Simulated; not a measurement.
# LiCl: a two-dimensional strain map, part 2 of 2

Aim: for LiCl, map the energy over biaxial and axial strain.

DFT LDA, scalar-relativistic, plane waves, PAW. Earlier steps stand in the parts before.

### Step 16. At p = 0.050, q = 0.050

File input.yaml:

```yaml
crystal:
  lattice:
    - [4.1211263187, 0.0, 0.0]
    - [-2.0605631594, 3.5690000842, 0.0]
    - [0.0, 0.0, 6.67501905]
  atoms:
    - { symbol: Li, position: [0.6666666667, 0.3333333333, 0.876017] }
    - { symbol: Li, position: [0.3333333333, 0.6666666667, 0.376017] }
    - { symbol: Cl, position: [0.6666666667, 0.3333333333, 0.498984] }
    - { symbol: Cl, position: [0.3333333333, 0.6666666667, 0.998984] }
basis:
  ecutwfc: 420
kpoints:
  mp_grid: { grid: [9, 9, 4] }
hamiltonian:
  xc: lda
scf:
  occupations: { method: gaussian, width: 0.05 }
output:
  forces: true
  stress: true
  eigenvalues: true
```

The run is started by

```sh
dft run input.yaml --threads 1 --pin off --max-ram 1228MiB --backend cpu --events-out ev --progress --plain --runs-dir out
```

Log, shortened:

```text
Warning: RAYON_NUM_THREADS=1 ignored (pool sized by the plan → 1); use --threads N
[...]
Pseudopotentials: kind: paw
Pseudopotential: Li, paw, valence charge 3, recommended cutoff 420 eV (normal), Li.paw
Pseudopotential: Cl, paw, valence charge 7, recommended cutoff 420 eV (normal), Cl.paw
Functional definition: SPW92
[...]
Crystal: 4 atoms, lattice volume = 98.178 Å³
Basis set: ecut = 420 eV, 1883 PW (Γ)
[...]
  atom   4  Cl     0.00000000    -0.00000000    -0.01189991
[...]
--- Stress (GPa, compression-positive) ---
       -4.445311       0.000000       0.000000
        0.000000      -4.445311       0.000000
        0.000000       0.000000      -4.604175
  P = ⅓ Tr σ = -4.4983 GPa (-44.983 kbar)
--- Band table (eV; the first three rows and the last of 36) ---
  k-point 0: bands = ["-43.7833", "-43.7826", "-13.8633", "-13.6655", "-3.1461", "-1.7788", "-1.7788", "-1.5347", "-1.5347", "-1.5201", "3.5560", "5.8550", "7.9292", "7.9292"]
[...]
```

It took 7.4 s on 1 thread of an Arm CPU, shared host; peak memory 0.36 GiB.

### Step 17. Point p = -0.050, q = -0.025

Edit input.yaml of step 16 so:

```diff
@@ -2,5 +2,5 @@
   lattice:
-    - [4.1211263187, 0.0, 0.0]
-    - [-2.0605631594, 3.5690000842, 0.0]
-    - [0.0, 0.0, 6.67501905]
+    - [3.7286380979, 0.0, 0.0]
+    - [-1.864319049, 3.2290953143, 0.0]
+    - [0.0, 0.0, 6.198231975]
   atoms:
@@ -22 +22,5 @@
   eigenvalues: true
+  write_density: true
+  write_potential: true
+  elf: true
+  volumetric_format: npy
```

The run is started by

```sh
dft run input.yaml --threads 1 --pin off --max-ram 1228MiB --backend cpu --events-out ev --progress --plain --runs-dir out
```

Log, shortened:

```text
[...]
SCF converged after 6 iterations
Free energy (F): -2498.808324 eV
[...]
E sigma→0 (E₀):  -2498.808324 eV
Fermi energy:    3.204529 eV
[...]
--- Forces (eV/Å), atoms counted from 1 ---
  atom   1  Li     0.00000000     0.00000000    -0.07403043
  atom   2  Li    -0.00000000    -0.00000000    -0.07403043
  atom   3  Cl     0.00000000    -0.00000000     0.07403408
  atom   4  Cl     0.00000000     0.00000000     0.07403408
[...]
--- Stress (GPa, compression-positive) ---
        0.903605       0.000000       0.000000
        0.000000       0.903605       0.000000
        0.000000       0.000000      -0.632005
  P = ⅓ Tr σ = 0.3917 GPa (3.917 kbar)
--- Band table (eV; the first three rows and the last of 36) ---
  k-point 0: bands = ["-41.4062", "-41.4034", "-12.6960", "-12.3303", "-2.2380", "-0.1226", "-0.1226", "0.1849", "0.2270", "0.2270", "6.1817", "8.4519", "10.0893", "10.0893"]
[...]
```

It took 8.5 s on 1 thread of an Arm CPU, shared host; peak memory 0.34 GiB.

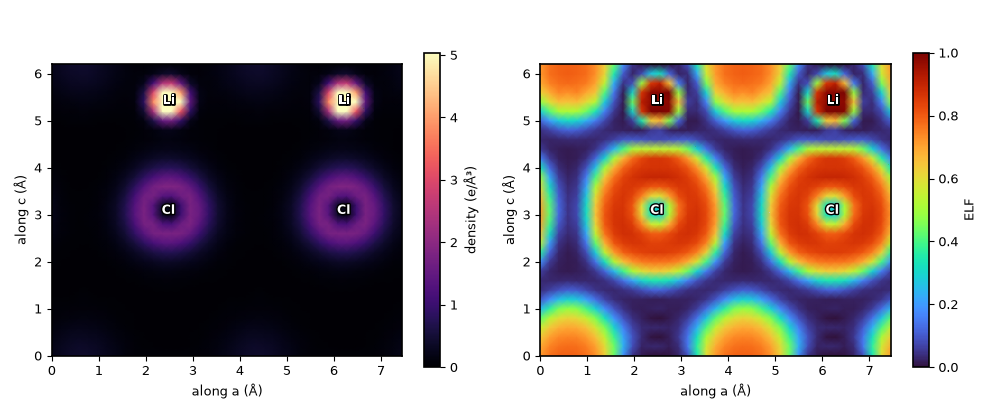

Density (left) and ELF (right) in a lattice plane of the grid's cell (edges 3.73 and 6.20 Å, at 0.333 of the third edge), which holds Li and Cl. Only atoms in the plane are labelled; the density scale stops at 5.04 e/Å³. Both are smooth fields of the valence electrons: close to the nuclei they are not physical.

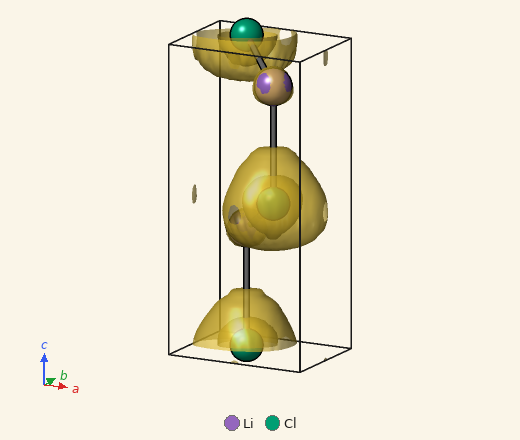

Surface of ELF = 0.84, drawn in one cell.

Outside the cores ELF peaks at 0.90 in the shell around Cl, 0.8 Å from Cl.

### Step 18. Changed: mp_grid.grid [4, 4, 2], accuracy low, ecutwfc left out

Edit input.yaml of step 17 so:

```diff
@@ -10,6 +10,4 @@
     - { symbol: Cl, position: [0.3333333333, 0.6666666667, 0.998984] }
-basis:
-  ecutwfc: 420
 kpoints:
-  mp_grid: { grid: [9, 9, 4] }
+  mp_grid: { grid: [4, 4, 2] }
 hamiltonian:
@@ -20,7 +18,4 @@
   forces: true
+  eigenvalues: true
   stress: true
-  eigenvalues: true
-  write_density: true
-  write_potential: true
-  elf: true
-  volumetric_format: npy
+accuracy: low
```

The run is started by

```sh
dft run input.yaml --threads 1 --pin off --max-ram 1228MiB --backend cpu --events-out ev --progress --plain --runs-dir out
```

Log, shortened:

```text
Warning: RAYON_NUM_THREADS=1 ignored (pool sized by the plan → 1); use --threads N
[...]
[... 4 set-up lines as earlier in the session ...]
[...]
Crystal: 4 atoms, lattice volume = 74.628 Å³
Basis set: ecut = 420 eV, 1473 PW (Γ)
[...]
  atom   3  Cl    -0.00000000    -0.00000000     0.07198030
  atom   4  Cl     0.00000000     0.00000000     0.07198030
[...]
--- Stress (GPa, compression-positive) ---
        0.939698       0.000000      -0.000000
        0.000000       0.939698       0.000000
       -0.000000      -0.000000      -0.650004
  P = ⅓ Tr σ = 0.4098 GPa (4.098 kbar)
--- Band table (eV; the first three rows and the last of 8) ---
  k-point 0: bands = ["-41.4068", "-41.4040", "-12.6944", "-12.3287", "-2.2370", "-0.1211", "-0.1211", "0.1863", "0.2286", "0.2286", "6.1823", "8.4524", "10.0898", "10.0898"]
[...]
```

Wall time 1.5 s (1 thread of an Arm CPU, shared host); peak memory 0.29 GiB.

```tsv
run	ending	energy change	pressure (GPa)	gap (eV)	force (eV/Å)	cycles	time
step 17	converged	0	0.4	5.95	0.07	6	8.5 s
variant	converged	+0.7 meV/atom	0.4	5.95	0.07	6	1.5 s
```

Changing the k-point mesh and accuracy level moves the energy by +0.7 meV/atom.

### Step 19. p = -0.050, q = 0.025

Edit input.yaml of step 17 so:

```diff
@@ -4,3 +4,3 @@
     - [-1.864319049, 3.2290953143, 0.0]
-    - [0.0, 0.0, 6.198231975]
+    - [0.0, 0.0, 6.516090025]
   atoms:
@@ -22,5 +22 @@
   eigenvalues: true
-  write_density: true
-  write_potential: true
-  elf: true
-  volumetric_format: npy
```

The run is started by

```sh
dft run input.yaml --threads 1 --pin off --max-ram 1228MiB --backend cpu --events-out ev --progress --plain --runs-dir out
```

Log, shortened:

```text
[...]
SCF converged after 6 iterations
Free energy (F): -2498.762175 eV
[...]
E sigma→0 (E₀):  -2498.762175 eV
Fermi energy:    2.748520 eV
[...]
--- Forces (eV/Å), atoms counted from 1 ---
  atom   1  Li     0.00000000     0.00000000    -0.16121380
  atom   2  Li    -0.00000000    -0.00000000    -0.16121380
  atom   3  Cl    -0.00000000    -0.00000000     0.16120079
  atom   4  Cl     0.00000000     0.00000000     0.16120079
[...]
--- Stress (GPa, compression-positive) ---
        0.255080       0.000000       0.000000
        0.000000       0.255080       0.000000
        0.000000       0.000000      -3.017219
  P = ⅓ Tr σ = -0.8357 GPa (-8.357 kbar)
--- Band table (eV; the first three rows and the last of 36) ---
  k-point 0: bands = ["-41.8607", "-41.8590", "-12.9363", "-12.6598", "-2.3995", "-0.3476", "-0.3476", "-0.2645", "-0.0899", "-0.0899", "5.5866", "8.0120", "9.3604", "9.8702"]
[...]
```

It took 6.3 s on 1 thread of an Arm CPU, shared host; peak memory 0.35 GiB.

### Step 20. At p = -0.025, q = -0.050

Edit input.yaml of step 19 so:

```diff
@@ -2,5 +2,5 @@
   lattice:
-    - [3.7286380979, 0.0, 0.0]
-    - [-1.864319049, 3.2290953143, 0.0]
-    - [0.0, 0.0, 6.516090025]
+    - [3.8267601531, 0.0, 0.0]
+    - [-1.9133800766, 3.3140715068, 0.0]
+    - [0.0, 0.0, 6.03930295]
   atoms:
```

The run is started by

```sh
dft run input.yaml --threads 1 --pin off --max-ram 1228MiB --backend cpu --events-out ev --progress --plain --runs-dir out
```

Log, shortened:

```text
Warning: RAYON_NUM_THREADS=1 ignored (pool sized by the plan → 1); use --threads N
[...]
[... 4 set-up lines as earlier in the session ...]
[...]
Crystal: 4 atoms, lattice volume = 76.591 Å³
Basis set: ecut = 420 eV, 1461 PW (Γ)
[...]
  atom   4  Cl    -0.00000000    -0.00000000    -0.11700641
[...]
--- Stress (GPa, compression-positive) ---
       -0.773624      -0.000000      -0.000000
       -0.000000      -0.773624       0.000000
        0.000000      -0.000000       0.410895
  P = ⅓ Tr σ = -0.3788 GPa (-3.788 kbar)
--- Band table (eV; the first three rows and the last of 36) ---
  k-point 0: bands = ["-41.6466", "-41.6436", "-12.8258", "-12.4257", "-2.3599", "-0.4195", "-0.4195", "-0.0055", "-0.0055", "0.0692", "5.9008", "8.1017", "9.6868", "9.6868"]
[...]
```

Run time: 6.3 s. Hardware: 1 thread of an Arm CPU, shared host; peak memory 0.35 GiB.

### Step 21. Point p = -0.025, q = 0.000

Edit input.yaml of step 20 so:

```diff
@@ -4,3 +4,3 @@
     - [-1.9133800766, 3.3140715068, 0.0]
-    - [0.0, 0.0, 6.03930295]
+    - [0.0, 0.0, 6.357161]
   atoms:
```

The run is started by

```sh
dft run input.yaml --threads 1 --pin off --max-ram 1228MiB --backend cpu --events-out ev --progress --plain --runs-dir out
```

Log, shortened:

```text
[...]
SCF converged after 6 iterations
Free energy (F): -2498.781556 eV
[...]
E sigma→0 (E₀):  -2498.781556 eV
Fermi energy:    2.506751 eV
[...]
--- Forces (eV/Å), atoms counted from 1 ---
  atom   1  Li    -0.00000000    -0.00000000    -0.04399714
  atom   2  Li     0.00000000     0.00000000    -0.04399714
  atom   3  Cl    -0.00000000     0.00000000     0.04398832
  atom   4  Cl     0.00000000    -0.00000000     0.04398832
[...]
--- Stress (GPa, compression-positive) ---
       -1.305397      -0.000000       0.000000
       -0.000000      -1.305397       0.000000
        0.000000      -0.000000      -2.465853
  P = ⅓ Tr σ = -1.6922 GPa (-16.922 kbar)
--- Band table (eV; the first three rows and the last of 36) ---
  k-point 0: bands = ["-42.1071", "-42.1053", "-13.0627", "-12.7586", "-2.5248", "-0.6401", "-0.6401", "-0.3672", "-0.3328", "-0.3328", "5.3460", "7.6526", "9.4591", "9.4591"]
[...]
```

Run time: 6.5 s. Hardware: 1 thread of an Arm CPU, shared host; peak memory 0.35 GiB.

### Step 22. Changed: xc rpbe, ecutwfc left out

Edit input.yaml of step 21 so:

```diff
@@ -10,4 +10,2 @@
     - { symbol: Cl, position: [0.3333333333, 0.6666666667, 0.998984] }
-basis:
-  ecutwfc: 420
 kpoints:
@@ -15,3 +13,3 @@
 hamiltonian:
-  xc: lda
+  xc: rpbe
 scf:
@@ -20,3 +18,3 @@
   forces: true
+  eigenvalues: true
   stress: true
-  eigenvalues: true
```

The run is started by

```sh
dft run input.yaml --threads 1 --pin off --max-ram 1228MiB --backend cpu --events-out ev --progress --plain --runs-dir out
```

Log, shortened:

```text
Warning: RAYON_NUM_THREADS=1 ignored (pool sized by the plan → 1); use --threads N
[...]
[... 3 set-up lines as earlier in the session ...]
Functional definition: RPBE
[...]
Crystal: 4 atoms, lattice volume = 80.623 Å³
[...]
  atom   4  Cl     0.00000000    -0.00000000     0.05567145
[...]
--- Stress (GPa, compression-positive) ---
        3.239228      -0.000000       0.000000
       -0.000000       3.239228      -0.000000
        0.000000       0.000000       1.893269
  P = ⅓ Tr σ = 2.7906 GPa (27.906 kbar)
--- Band table (eV; the first three rows and the last of 36) ---
  k-point 0: bands = ["-43.0322", "-43.0308", "-12.7736", "-12.4846", "-2.0367", "-0.2881", "-0.2881", "-0.0349", "-0.0009", "-0.0009", "6.4474", "8.6049", "10.2970", "10.2970"]
[...]
```

It took 6.9 s on 1 thread of an Arm CPU, shared host; peak memory 0.36 GiB.

```tsv
run	ending	energy change	pressure (GPa)	gap (eV)	force (eV/Å)	cycles	time
step 21	converged	-	-1.7	5.68	0.04	6	6.5 s
variant	converged	not comparable	2.8	6.45	0.06	6	6.9 s
```

A change of functional puts the total energy on another scale; the pressure goes from -1.7 to 2.8 GPa and the gap on the mesh goes from 5.68 to 6.45 eV. At this fixed cell a higher pressure means that this functional prefers a larger volume than the reference.

### Step 23. All points together

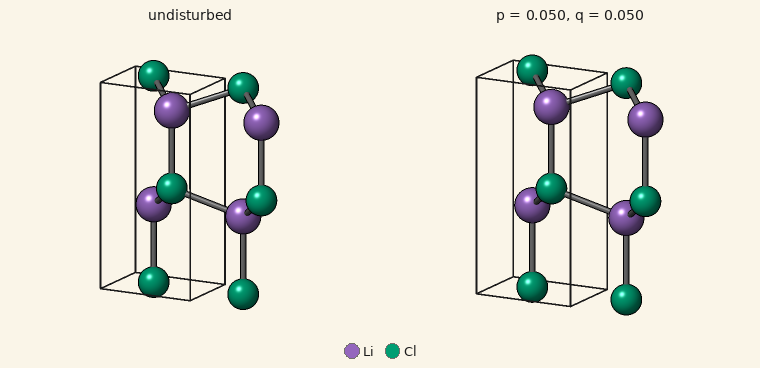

The undisturbed cell and the costliest point of the scan, at one scale, with neighbouring cells.

Energy above the undisturbed cell in meV/atom; points alike by symmetry are filled in, and a dash was not computed:

```
 p \ q  -0.050  -0.025  0.000  0.025  0.050
-0.050   -19.3   -19.9  -15.9   -8.4    1.8
-0.025   -20.5       –  -13.2      –      –
 0.000   -10.8       –    0.0      –   24.2
 0.025       –       –      –      –      –
 0.050    32.0       –   48.9      –   78.4
```

Pressure in GPa:

```csv
p \ q,-0.050,-0.025,0.000,0.025,0.050
-0.050,1.2,0.4,-0.3,-0.8,-1.3
-0.025,-0.4,–,-1.7,–,–
0.000,-1.6,–,-2.7,–,-3.4
0.025,–,–,–,–,–
0.050,-3.1,–,-4.0,–,-4.5
```

Gap on the mesh in eV:

```
 p \ q  -0.050  -0.025  0.000  0.025  0.050
-0.050    6.06    5.95   5.82   5.68   5.53
-0.025    5.83       –   5.68      –      –
 0.000    5.62       –   5.52      –   5.33
 0.025       –       –      –      –      –
 0.050    5.28       –   5.17      –   5.08
```

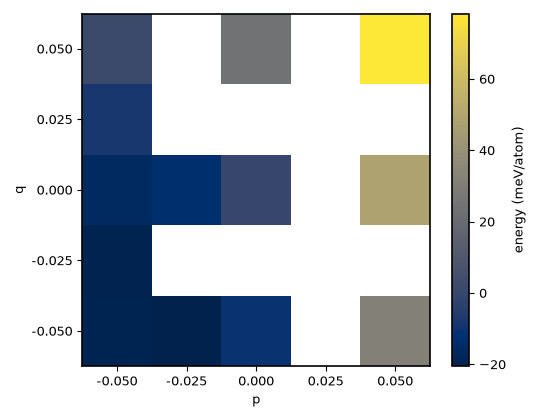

The energy map; blank cells were not computed.

### Step 24. Results

The summary covers parts 1 to 2.

```
                                                                                                        quantity                                                                                             value
                                                                                                   highest point                                                          78.4 meV/atom at (p, q) = (0.050, 0.050)
                                                                               lowest point away from the origin                                                                -20.5 meV/atom at (-0.025, -0.050)
        step 7, run with occupations.method fermi_dirac, occupations.width 0.3, n_extra_bands 0 (against step 6)                                                                                           refused
                                                        step 10, run with dr2_threshold 1.0e-06 (against step 9)                                                                                      0.0 meV/atom
step 12, run with occupations.method tetrahedron, scf.algorithm density_mixing, width left out (against step 11)                                                                                      0.0 meV/atom
                                                             step 14, run with ecutrho_ratio 8 (against step 13)                                                                                      0.0 meV/atom
                      step 18, run with mp_grid.grid [4, 4, 2], accuracy low, ecutwfc left out (against step 17)                                                                                     +0.7 meV/atom
                                                   step 22, run with xc rpbe, ecutwfc left out (against step 21)  converged; the pressure goes from -1.7 to 2.8 GPa; the gap on the mesh goes from 5.68 to 6.45 eV
```

In words: Of the points run, the lowest is (-0.025, -0.050), 20.5 meV/atom below the undisturbed cell, which was taken as given and not relaxed at this level. At |p| = |q| = 0.050, points where p and q have the same sign cost 29.5 meV/atom on average, those of opposite sign 16.9: stretching in the plane is cheaper with a contraction along z. The gap on the mesh runs from 5.08 to 6.06 eV over the map.
